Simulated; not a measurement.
# Single-point calculation of Sr₃BiP

- system: Sr₃BiP (Pm-3m, 5 atoms in the cell)
- method: DFT LDA, scalar-relativistic, plane waves, PAW, no spin polarisation

The structure derives from a Materials Project entry. It belongs to a series of runs on one base structure; here: as before, with the keys of group ecut set back to the reference's.

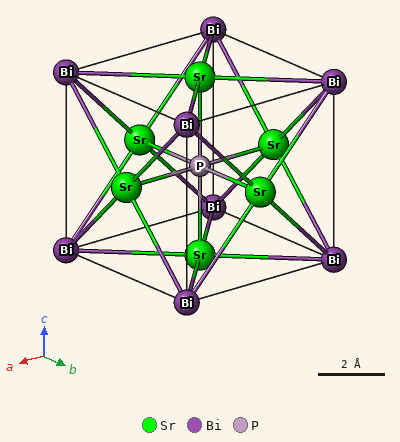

Figure 1. The input geometry (ball-and-stick view of the cell of the calculation, seen at an oblique angle).

## Key numbers

```json
{"quantity": "outcome", "value": "converged"}
{"quantity": "space group (tolerance 0.01 Å)", "value": "Pm-3m (221)"}
{"quantity": "electrons treated", "value": "50"}
{"quantity": "free energy", "value": "−23149.4197 eV"}
{"quantity": "Fermi energy", "value": "6.185 eV"}
{"quantity": "gap on the k-point mesh", "value": "none (metallic)"}
{"quantity": "pressure", "value": "−2.42 GPa"}
{"quantity": "largest force (length of the vector)", "value": "under 0.001 eV/Å"}
{"quantity": "hardware", "value": "1 thread of an x86-64 CPU, shared host"}
{"quantity": "wall time", "value": "7.9 s"}
{"quantity": "peak memory", "value": "0.39 GiB"}
```

## Notes

Spin–orbit coupling is left out, which matters for Bi.

## Input file
```yaml
crystal:
  lattice:
    - [5.776749, 0.0, 0.0]
    - [0.0, 5.776749, 0.0]
    - [0.0, 0.0, 5.776749]
  atoms:
    - { symbol: Sr, position: [0.0, 0.5, 0.5] }
    - { symbol: Sr, position: [0.5, 0.0, 0.5] }
    - { symbol: Sr, position: [0.5, 0.5, 0.0] }
    - { symbol: Bi, position: [0.0, 0.0, 0.0] }
    - { symbol: P, position: [0.5, 0.5, 0.5] }
basis:
  ecutwfc: 420
kpoints:
  mp_grid: { grid: [4, 4, 4] }
hamiltonian:
  xc: lda
scf:
  occupations: { method: gaussian, width: 0.1 }
  mixing: { algorithm: msr1, beta: 0.33, ndim: 20, preconditioner: kerker }
  initial_density: { chi_scale: 0, normalization: atom }
  max_iter: 74
output:
  forces: true
  stress: true
  eigenvalues: true
```

Command:
```bash
dft run input.yaml --threads 1 --pin off --max-ram 1331MiB --backend cpu --events-out ev --progress --plain --runs-dir out
```

## The program's output
```
Engine: dft, x86_64-unknown-linux-gnu
Pseudopotentials: kind: paw
Pseudopotential: Sr, paw, valence charge 10, recommended cutoff 420 eV (normal), Sr.paw
Pseudopotential: Bi, paw, valence charge 15, recommended cutoff 420 eV (normal), Bi.paw
Pseudopotential: P, paw, valence charge 5, recommended cutoff 420 eV (normal), P.paw
Functional definition: SPW92
  exchange = slater_x
  correlation = pw_c
Crystal: 5 atoms, lattice volume = 192.775 Å³
Basis set: ecut = 420 eV, 3791 PW (Γ)
Bands: 30, of which v1, the nominal top of the filled ones, is band 25 counted from 1 (24 counted from 0)
Symmetry: 48 space group operations
Space group: Pm-3m (ITA 221), of the structure as read, at distance tolerance 5.8e-5 Å
k-points: 10 of 64
Non-local potential: Sr, projectors of the file, l = 0: 3, l = 1: 2, l = 2: 2
Non-local potential: Bi, projectors of the file, l = 0: 2, l = 1: 2, l = 2: 2, l = 3: 2
Non-local potential: P, projectors of the file, l = 0: 2, l = 1: 2, l = 2: 2
PAW form: soft (Blöchl's): semilocal exchange-correlation on the pseudo side does not see the compensation charge
PAW frozen core: Sr, regenerated for the run's functional, and the local potential with it (the file was generated under x = pbe(κ = 0.804, μ = 0.2195149727645171), c = pbe(β = 0.06672455060314922))
PAW frozen core: Bi, regenerated for the run's functional, and the local potential with it (the file was generated under x = pbe(κ = 0.804, μ = 0.2195149727645171), c = pbe(β = 0.06672455060314922))
PAW frozen core: P, regenerated for the run's functional, and the local potential with it (the file was generated under x = pbe(κ = 0.804, μ = 0.2195149727645171), c = pbe(β = 0.06672455060314922))
PAW one-centre angular grid: Sr, 110 points (default); XC on 64 Gauss nodes
PAW one-centre angular grid: Bi, 590 points (default); XC on 64 Gauss nodes
PAW one-centre angular grid: P, 110 points (default); XC on 64 Gauss nodes
Initial density: superposition of atomic densities (neutral atoms: chi_scale 0, normalization atom)
Initial wavefunctions: pseudopotential atomic-orbital guess
Functional: x = slater, c = lda
SCF iter   1: F=—  HF=-23151.302697 eV  |F-HF|=—  |Δ(HF+E_count)|=         —  Δρ=3.01e-2  dr2=5.78e0  ethr=3.10e-3  ⟨swp⟩=9.2  Hψ=1586  notcnv=0
SCF iter   2: F=—  HF=-23150.413592 eV  |F-HF|=—  |Δ(HF+E_count)|=   8.89e-1  Δρ=2.12e-2  dr2=3.11e0  ethr=3.10e-3  ⟨swp⟩=3.0  Hψ=524  notcnv=0  defer=3
SCF iter   3: F=—  HF=-23149.473201 eV  |F-HF|=—  |Δ(HF+E_count)|=   9.40e-1  Δρ=5.98e-3  dr2=1.71e-1  ethr=3.10e-3  ⟨swp⟩=3.4  Hψ=447  notcnv=0  defer=3
SCF iter   4: F=—  HF=-23149.424011 eV  |F-HF|=—  |Δ(HF+E_count)|=   4.92e-2  Δρ=1.66e-3  dr2=2.17e-2  ethr=3.41e-4  ⟨swp⟩=2.8  Hψ=497  notcnv=0  defer=9
SCF iter   5: F=—  HF=-23149.420110 eV  |F-HF|=—  |Δ(HF+E_count)|=   3.90e-3  Δρ=8.07e-4  dr2=2.30e-3  ethr=4.33e-5  ⟨swp⟩=2.5  Hψ=535  notcnv=0  defer=9
SCF iter   6: F=—  HF=-23149.419776 eV  |F-HF|=—  |Δ(HF+E_count)|=   3.34e-4  Δρ=2.74e-4  dr2=3.33e-4  ethr=4.61e-6  ⟨swp⟩=2.4  Hψ=526  notcnv=0  defer=9
SCF iter   7: F=—  HF=-23149.419716 eV  |F-HF|=—  |Δ(HF+E_count)|=   5.93e-5  Δρ=1.01e-4  dr2=2.52e-5  ethr=6.66e-7  ⟨swp⟩=2.0  Hψ=499  notcnv=0  defer=9
SCF iter   8: F=—  HF=-23149.419705 eV  |F-HF|=—  |Δ(HF+E_count)|=   1.15e-5  Δρ=1.92e-5  dr2=1.10e-6  ethr=5.04e-8  ⟨swp⟩=2.8  Hψ=575  notcnv=0  defer=9
SCF iter   9: F=-23149.419705 eV  HF=-23149.419705 eV  |F-HF|=1.79e-8  |Δ(HF+E_count)|=   5.61e-8  Δρ=4.96e-6  dr2=4.21e-8  ethr=2.00e-10  ⟨swp⟩=14.1  Hψ=2098  notcnv=0
SCF 1 converged in 9 iterations: F = -23149.419705 eV  dr2 = 4.21e-8
  greatest PAW one-centre occupation: 0.987 electrons in one spin orbital (limit 2), on the Bi atom at site 3 (counted from 0), in its partial waves of l = 2
SCF converged after 9 iterations
Free energy (F): -23149.419705 eV
Harris-Foulkes:  -23149.419705 eV  (|F-HF|=1.79e-8)
Internal energy: -23149.417294 eV  (E = F + TS)
E sigma→0 (E₀):  -23149.418500 eV
Entropy (-TS):   -0.002411 eV (-0.482 meV/atom)
Fermi energy:    6.184590 eV
--- Per-component energies (eV) ---
  E_band       = -493.332964
  E_kinetic    = 1107.315359
  E_local      = -3990.255501  (includes V_loc(G=0)·N_el)
  E_nonlocal   = 1216.278140
  E_hartree    = 1144.645651
  E_xc         = -723.469918
  E_vxc        = -687.231137  (∫ρ·V_xc dr)
  E_paw        = -18685.159834  (= ΣΔE_a)
  E_vpaw       = -428.727910  (= ΣTr[D̂ρ^β])
  E_aug_tail   = -0.000543  (compensation charges beyond the density's cutoff)
  E_ewald      = -3219.765521
  E_core_change = 0.994873  (= ΣΔE_core)
  E_smearing   = -0.002411  (= −TS)
  E_closure    = 0.000000  (closes the sum)
  Σ components = -23149.419705   (vs F -23149.419705, Δ=0.00e0)
--- Forces (eV/Å), atoms counted from 1 ---
  atom   1  Sr     0.00000000    -0.00000000    -0.00000000
  atom   2  Sr     0.00000000     0.00000000     0.00000000
  atom   3  Sr    -0.00000000     0.00000000    -0.00000000
  atom   4  Bi    -0.00000000     0.00000000    -0.00000000
  atom   5  P      0.00000000    -0.00000000     0.00000000
  max |Σ_I F_I| component: 3.94e-30 eV/Å
--- Stress (GPa, compression-positive) ---
       -2.416933      -0.000000       0.000000
        0.000000      -2.416933       0.000000
        0.000000       0.000000      -2.416933
  P = ⅓ Tr σ = -2.4169 GPa (-24.169 kbar)
--- Band table (eV; the first three rows and the last of 10) ---
  k-point 0: bands = ["-29.3921", "-29.3632", "-29.3632", "-15.3837", "-15.3837", "-15.3837", "-15.3816", "-15.3816", "-11.5654", "-11.5654", "-11.5654", "-11.4443", "-11.4443", "-11.4443", "-11.3128", "-11.3128", "-11.3128", "-3.5699", "-3.1865", "4.9431", "4.9431", "4.9431", "5.9130", "6.1541", "6.1541", "6.1541", "6.7408", "6.7408", "7.1504", "7.1504"]
  k-point 1: bands = ["-29.3884", "-29.3668", "-29.3631", "-15.3838", "-15.3838", "-15.3837", "-15.3817", "-15.3814", "-11.5463", "-11.5463", "-11.5412", "-11.4506", "-11.4506", "-11.4458", "-11.3592", "-11.3258", "-11.3258", "-3.4894", "-3.0652", "4.2362", "4.6677", "4.9355", "4.9355", "5.6649", "5.6649", "6.8178", "7.1073", "7.2795", "8.0087", "8.0087"]
  k-point 2: bands = ["-29.3824", "-29.3726", "-29.3631", "-15.3840", "-15.3840", "-15.3837", "-15.3818", "-15.3812", "-11.5195", "-11.5195", "-11.4904", "-11.4639", "-11.4639", "-11.4473", "-11.4319", "-11.3394", "-11.3394", "-3.4223", "-2.9160", "3.7168", "4.0476", "4.9479", "4.9479", "5.3616", "5.3616", "7.2987", "7.4457", "7.7260", "8.7546", "8.8921"]
  k-point 9: bands = ["-29.3725", "-29.3725", "-29.3725", "-15.3838", "-15.3838", "-15.3838", "-15.3810", "-15.3810", "-11.7285", "-11.5594", "-11.5594", "-11.5594", "-11.3729", "-11.3729", "-11.3729", "-11.2696", "-11.2696", "-3.3965", "-2.1868", "3.3327", "3.3327", "3.3327", "4.9612", "4.9612", "4.9612", "7.9819", "7.9819", "7.9819", "8.3551", "9.1080"]
```
